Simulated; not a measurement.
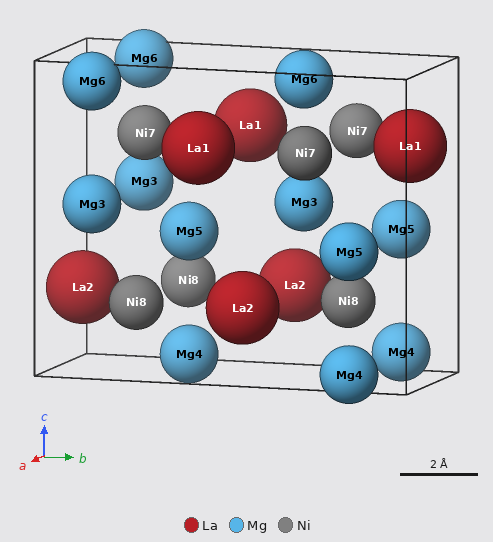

*The structure as given in the input (spheres-only view of the cell 2 times as large as that of the calculation, set on its symmetry axes, seen slightly off an axis; atoms are numbered from 1 in the order of the input). An atom can appear more than once, as a periodic image.*

LaMg2Ni: single-point calculation (part 1 of 2)

System: LaMg2Ni (8 atoms in the cell).
Method: DFT PBEsol, scalar-relativistic, plane waves, PAW, spin-polarised.

The structure derives from an entry of the Crystallography Open Database. Figures and captions count atoms from 1; the log counts them from 0 in places.

## Input
```yaml
crystal:
  lattice:
    - [2.12032083, -5.16861438, 0.0]
    - [2.12032083, 5.16861438, 0.0]
    - [0.0, 0.0, 8.38777371]
  atoms:
    - { symbol: La, position: [0.55971, 0.44029, 0.75] }
    - { symbol: La, position: [0.44029, 0.55971, 0.25] }
    - { symbol: Mg, position: [0.8457, 0.1543, 0.5552] }
    - { symbol: Mg, position: [0.1543, 0.8457, 0.0552] }
    - { symbol: Mg, position: [0.1543, 0.8457, 0.4448] }
    - { symbol: Mg, position: [0.8457, 0.1543, 0.9448] }
    - { symbol: Ni, position: [0.27339, 0.72661, 0.75], spin: 0.8 }
    - { symbol: Ni, position: [0.72661, 0.27339, 0.25], spin: 0.8 }
basis:
  ecutwfc: 420
kpoints:
  mp_grid: { grid: [6, 6, 2] }
hamiltonian:
  xc: pbesol
scf:
  occupations: { method: gaussian, width: 0.1 }
  lower_state_search: "off"
output:
  forces: true
  stress: true
  eigenvalues: true
  populations: true
magnetization:
  spin_polarized: true
```

Machine: 8 threads of Arm Neoverse V2, 24 GiB of memory available, shared host.

Run as:
```bash
dft run input.yaml --threads 8 --pin off --max-ram 14336MiB --backend cpu --events-out ev --progress --plain --runs-dir out
```

## What the program printed
```
La: projections on atomic orbitals take those of the free atom [Kr 4d10] 4f0 5s2 5p6 5d1 6s2, of charge +0.00 (hamiltonian.pseudopotentials.projection_atoms); the dataset's partial waves leave at most 1.9e-5 of an orbital's norm unspanned inside its sphere
Engine: dft, aarch64-unknown-linux-gnu
Pseudopotentials: kind: paw
Pseudopotential: La, paw, valence charge 11, recommended cutoff 420 eV (normal), La.paw
Pseudopotential: Mg, paw, valence charge 10, recommended cutoff 420 eV (normal), Mg.paw
Pseudopotential: Ni, paw, valence charge 18, recommended cutoff 420 eV (normal), Ni.paw
Functional definition: PBEsol
  exchange = pbesol_x
  correlation = pbesol_c
Crystal: 8 atoms, lattice volume = 183.845 Å³
Basis set: ecut = 420 eV, 3623 PW (Γ), exchange–correlation on 80×80×120 points (8 copies of the dense FFT grid, shifted against one another)
Bands: 60, of which v1, the nominal top of the filled ones, is band 49 counted from 1 (48 counted from 0)
Symmetry: 8 space group operations
Space group: Cmcm (ITA 63), of the structure as read, at distance tolerance 5.7e-5 Å
Magnetic group: BNS 63.457 (UNI 555), of the structure as read, at distance tolerance 5.7e-5 Å
k-points: 26 of 72
Non-local potential: La, projectors of the file, l = 0: 3, l = 1: 2, l = 2: 2, l = 3: 3
Non-local potential: Mg, projectors of the file, l = 0: 3, l = 1: 2, l = 2: 1
Non-local potential: Ni, projectors of the file, l = 0: 3, l = 1: 2, l = 2: 3, l = 3: 1
PAW form: soft (Blöchl's): semilocal exchange-correlation on the pseudo side does not see the compensation charge
PAW frozen core: La, regenerated for the run's functional, and the local potential with it (the file was generated under x = pbe(κ = 0.804, μ = 0.2195149727645171), c = pbe(β = 0.06672455060314922))
PAW frozen core: Mg, regenerated for the run's functional, and the local potential with it (the file was generated under x = pbe(κ = 0.804, μ = 0.2195149727645171), c = pbe(β = 0.06672455060314922))
PAW frozen core: Ni, regenerated for the run's functional, and the local potential with it (the file was generated under x = pbe(κ = 0.804, μ = 0.2195149727645171), c = pbe(β = 0.06672455060314922))
PAW one-centre angular grid: La, 590 points (default); XC on 64 Gauss nodes
PAW one-centre angular grid: Mg, 110 points (default); XC on 64 Gauss nodes
PAW one-centre angular grid: Ni, 590 points (default); XC on 64 Gauss nodes
Initial density: superposition of atomic densities (chi_scale 0.1, normalization cell, long waves kept (reshape's long-wave potential 0.00 eV rms))
Starting moments: Σ|m| = 1.6 μB on 2 of 8 sites
Initial wavefunctions: pseudopotential atomic-orbital guess
Functional: x = pbesol(κ = 0.804, μ = 0.12345679012345678), c = pbesol(β = 0.046)
iter 1 solved again at ethr=1.61e-3 eV; its pass at ethr=3.10e-3 eV (dr2=1.58e0 eV) is discarded
SCF iter   1: F=—  HF=-31582.368633 eV  |F-HF|=—  |Δ(HF+E_count)|=         —  Δρ=3.25e-2 (↑2.10e-2 ↓3.25e-2)  dr2=1.49e0  dr2_m=1.04e0  M=0.300 μB ∫|m|=0.636 μB  β_m=0.30  ethr=1.61e-3  ⟨swp⟩=1.0  Hψ=16059  notcnv=0
preconditioner: auto → Kerker (q_TF=auto, 2.457 Å⁻¹)  [metal: Δε(μ)=0.035 eV  Ē_g=7.159 eV  σ=0.100 eV  W_gap=0.20  n_scr=42 (ndim 8)  ℏωp=18.6 eV  f_vac=0.000  D(μ)=5.20/eV (n_scr^D=36)]
spin=Collinear: Kerker preconditioning applied to the charge; magnetization (m = ρ↑ − ρ↓) channel mixes plain (no charge-response kernel on spin).
SCF iter   2: F=—  HF=-31582.402524 eV  |F-HF|=—  |Δ(HF+E_count)|=   3.39e-2  Δρ=2.10e-2 (↑1.98e-2 ↓2.10e-2)  dr2=7.33e-1  dr2_m=6.11e-1  M=0.251 μB ∫|m|=0.578 μB  β_m=0.30  ethr=1.52e-3  ⟨swp⟩=2.9  Hψ=3871  notcnv=0  defer=2
SCF iter   3: F=—  HF=-31582.387053 eV  |F-HF|=—  |Δ(HF+E_count)|=   1.55e-2  Δρ=2.62e-2 (↑7.21e-3 ↓2.62e-2)  dr2=9.54e-1  dr2_m=4.40e-1  M=0.183 μB ∫|m|=0.442 μB  β_m=0.30  ethr=7.48e-4  ⟨swp⟩=2.7  Hψ=4518  notcnv=0  defer=49
SCF iter   4: F=—  HF=-31582.289058 eV  |F-HF|=—  |Δ(HF+E_count)|=   9.80e-2  Δρ=1.52e-2 (↑1.52e-2 ↓8.24e-3)  dr2=8.49e-2  dr2_m=2.21e-1  M=0.197 μB ∫|m|=0.430 μB  β_m=0.30  ethr=7.48e-4  ⟨swp⟩=3.2  Hψ=4904  notcnv=0  defer=254
SCF iter   5: F=—  HF=-31582.316653 eV  |F-HF|=—  |Δ(HF+E_count)|=   2.76e-2  Δρ=1.11e-2 (↑1.11e-2 ↓8.24e-3)  dr2=1.78e-2  dr2_m=1.55e-1  M=0.151 μB ∫|m|=0.364 μB  β_m=0.30  ethr=8.67e-5  ⟨swp⟩=2.1  Hψ=4627  notcnv=0  defer=259
SCF iter   6: F=—  HF=-31582.334465 eV  |F-HF|=—  |Δ(HF+E_count)|=   1.78e-2  Δρ=9.68e-3 (↑9.68e-3 ↓5.99e-3)  dr2=2.56e-2  dr2_m=1.03e-1  M=0.122 μB ∫|m|=0.317 μB  β_m=0.30  ethr=1.81e-5  ⟨swp⟩=2.0  Hψ=4042  notcnv=0  defer=259
SCF iter   7: F=—  HF=-31582.338179 eV  |F-HF|=—  |Δ(HF+E_count)|=   3.71e-3  Δρ=7.02e-3 (↑6.25e-3 ↓7.02e-3)  dr2=7.41e-4  dr2_m=7.41e-2  M=0.092 μB ∫|m|=0.265 μB  β_m=0.30  ethr=1.81e-5  ⟨swp⟩=1.5  Hψ=3239  notcnv=0  defer=259
SCF iter   8: F=—  HF=-31582.342917 eV  |F-HF|=—  |Δ(HF+E_count)|=   4.74e-3  Δρ=6.08e-3 (↑4.94e-3 ↓6.08e-3)  dr2=2.05e-3  dr2_m=5.12e-2  M=0.072 μB ∫|m|=0.226 μB  β_m=0.30  ethr=7.56e-7  ⟨swp⟩=2.0  Hψ=4408  notcnv=0  defer=259
SCF iter   9: F=—  HF=-31582.346205 eV  |F-HF|=—  |Δ(HF+E_count)|=   3.29e-3  Δρ=4.92e-3 (↑4.20e-3 ↓4.92e-3)  dr2=9.03e-4  dr2_m=3.50e-2  M=0.056 μB ∫|m|=0.193 μB  β_m=0.30  ethr=7.56e-7  ⟨swp⟩=2.0  Hψ=3657  notcnv=0  defer=259
Mixer restart at iter 9: flushing history
spin-set hold released at iteration 9 (site moments contracting): the magnetisation degrees of freedom join the quasi-Newton model from the next iteration; the mixer history was flushed
SCF iter  10: F=—  HF=-31582.348281 eV  |F-HF|=—  |Δ(HF+E_count)|=   2.08e-3  Δρ=3.98e-3 (↑3.98e-3 ↓3.55e-3)  dr2=2.39e-4  dr2_m=2.39e-2  M=0.044 μB ∫|m|=0.166 μB  β_m=0.58  ethr=7.56e-7  ⟨swp⟩=1.5  Hψ=3746  notcnv=0  defer=259
SCF iter  11: F=—  HF=-31582.370675 eV  |F-HF|=—  |Δ(HF+E_count)|=   2.24e-2  Δρ=7.92e-3 (↑5.24e-3 ↓7.92e-3)  dr2=2.49e-1  dr2_m=3.03e-3  M=0.006 μB ∫|m|=0.064 μB  β_m=0.16  ethr=2.44e-7  ⟨swp⟩=3.7  Hψ=7298  notcnv=0  defer=259  recentre
SCF iter  12: F=—  HF=-31582.351079 eV  |F-HF|=—  |Δ(HF+E_count)|=   1.96e-2  Δρ=2.44e-3 (↑2.44e-3 ↓2.25e-3)  dr2=4.54e-5  dr2_m=9.28e-3  M=0.023 μB ∫|m|=0.110 μB  β_m=0.47  ethr=2.44e-7  ⟨swp⟩=3.9  Hψ=7806  notcnv=0  defer=205
SCF iter  13: F=—  HF=-31582.352988 eV  |F-HF|=—  |Δ(HF+E_count)|=   1.91e-3  Δρ=2.71e-4 (↑2.71e-4 ↓2.06e-4)  dr2=3.08e-4  dr2_m=1.08e-5  M=-0.008 μB ∫|m|=0.015 μB  β_m=0.74  ethr=4.64e-8  ⟨swp⟩=3.1  Hψ=6541  notcnv=0  defer=203
SCF iter  14: F=—  HF=-31582.353007 eV  |F-HF|=—  |Δ(HF+E_count)|=   1.93e-5  Δρ=1.69e-4 (↑1.69e-4 ↓1.23e-4)  dr2=1.19e-4  dr2_m=2.76e-6  M=-0.005 μB ∫|m|=0.009 μB  β_m=0.85  ethr=4.64e-8  ⟨swp⟩=2.0  Hψ=3708  notcnv=0  defer=203
SCF iter  15: F=—  HF=-31582.353008 eV  |F-HF|=—  |Δ(HF+E_count)|=   1.06e-6  Δρ=4.53e-5 (↑3.18e-5 ↓4.53e-5)  dr2=8.61e-6  dr2_m=2.09e-7  M=-0.002 μB ∫|m|=0.003 μB  β_m=0.93  ethr=4.64e-8  ⟨swp⟩=2.0  Hψ=3640  notcnv=0  defer=203
SCF iter  16: F=—  HF=-31582.353008 eV  |F-HF|=—  |Δ(HF+E_count)|=   6.66e-7  Δρ=1.78e-5 (↑1.06e-5 ↓1.78e-5)  dr2=1.08e-6  dr2_m=3.72e-8  M=-0.001 μB ∫|m|=0.001 μB  β_m=0.79  ethr=8.78e-9  ⟨swp⟩=1.5  Hψ=3099  notcnv=0  defer=203
iter 17 did not close the SCF: its close was put off for a magnetic moment that had not settled (scf_convergence_deferred on its scf_iter line)
SCF iter  17: F=-31582.353008 eV  HF=-31582.353008 eV  |F-HF|=4.82e-8  |Δ(HF+E_count)|=   1.17e-8  Δρ=4.36e-6 (↑4.36e-6 ↓2.48e-6)  dr2=6.89e-8  dr2_m=3.26e-9  M=-0.000 μB ∫|m|=0.000 μB  β_m=0.89  ethr=1.02e-10  ⟨swp⟩=13.0  Hψ=16187  notcnv=0
iter 18 did not close the SCF: its close was put off for a magnetic moment that had not settled (scf_convergence_deferred on its scf_iter line)
SCF iter  18: F=-31582.353008 eV  HF=-31582.353008 eV  |F-HF|=1.90e-8  |Δ(HF+E_count)|=   8.21e-9  Δρ=1.99e-6 (↑1.99e-6 ↓1.85e-6)  dr2=2.07e-8  dr2_m=3.23e-10  M=-0.000 μB ∫|m|=0.000 μB  β_m=0.89  ethr=7.03e-11  ⟨swp⟩=2.0  Hψ=8752  notcnv=0
SCF iter  19: F=-31582.353008 eV  HF=-31582.353008 eV  |F-HF|=2.18e-11  |Δ(HF+E_count)|=  3.93e-10  Δρ=2.73e-7 (↑1.78e-7 ↓2.73e-7)  dr2=1.56e-10  dr2_m=4.63e-11  M=-0.000 μB ∫|m|=0.000 μB  ethr=2.12e-11  ⟨swp⟩=2.0  Hψ=8221  notcnv=0
WARN: the starting moments were not kept: the SCF closed with an absolute magnetisation of 3.3e-5 μB, where they sum to 1.6 μB in size (2 sites). That is at most 0.1 of that sum. Measured as dr2_m measures the in/out step, that magnetisation stands 3.6e-11 eV from none, at or under the dr2_threshold of 1.0e-7 eV: it is no larger than a step whose dr2_m would equal this threshold. The system may hold no moment; this SCF shows only that its start led to no more than that. To try another start: raise the starting moments (crystal.atoms[].spin, magnetization.per_species, magnetization.initial_magnetization, or on a non-collinear deck that types none of these the spinor_matrix: blocks that start its atoms; where the total moment is fixed, keep their sum and leave initial_magnetization as it is; typed ones take the place of any that the run laid by itself, positive ones on a crystal's lanthanoids without a Hubbard term where scf.initial_density.shell_occupations: [] is typed) or, if the notice of its spin-set hold's release reads "site moments contracting" or "site moments show no strong build", lengthen the hold (scf.mixing.spin_hold: { on: { confirm: 4 } }). Each may lead to a state that holds a moment. A second SCF, from the converged charge density, with the starting moments and any scf.initial_density.shell_occupations laid on it anew, would have followed, and was not run: the deck does not ask for one (magnetization.retry_lost_moments is false, the default). To let it run, set magnetization.retry_lost_moments: true and run the deck again, where that key's refused combinations let it; where memory then withholds it, that run's warning says so.
SCF 1 converged in 19 iterations: F = -31582.353008 eV  dr2 = 1.56e-10
  greatest PAW one-centre occupation: 1.001 electrons in one spin orbital (limit 2), on the Ni atom at site 7 (counted from 0), in its partial waves of l = 1
```

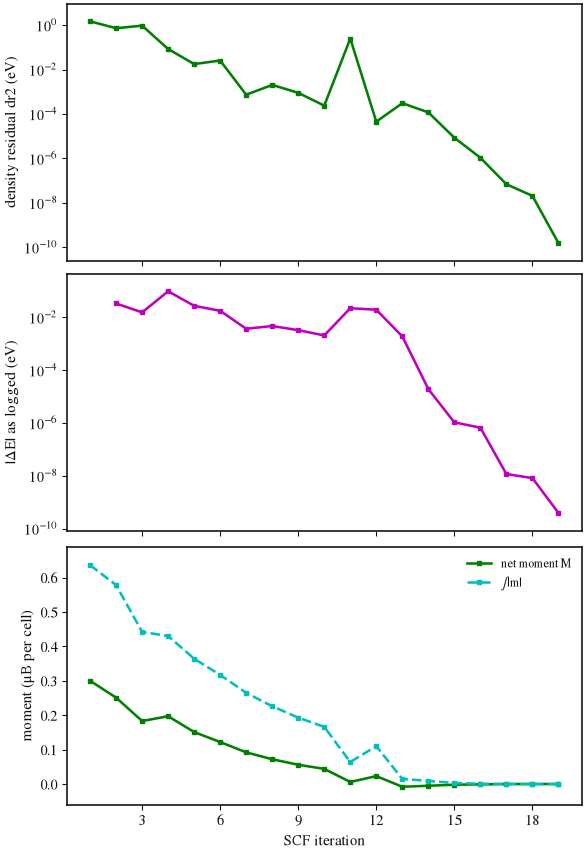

*Convergence of the self-consistent field: density residual dr2, size of the energy change and magnetic moment against the SCF iteration.*

The residual falls unevenly and jumps up by a factor of two or more 3 times on the way down. The net moment goes from 0.3 to 0.0 μB per cell, and ∫|m| falls to zero.

The PBEsol single point behind this (8 atoms in its input) took 8.9 s on 8 threads of Arm Neoverse V2. The machine was shared with other jobs. The program was a development build.
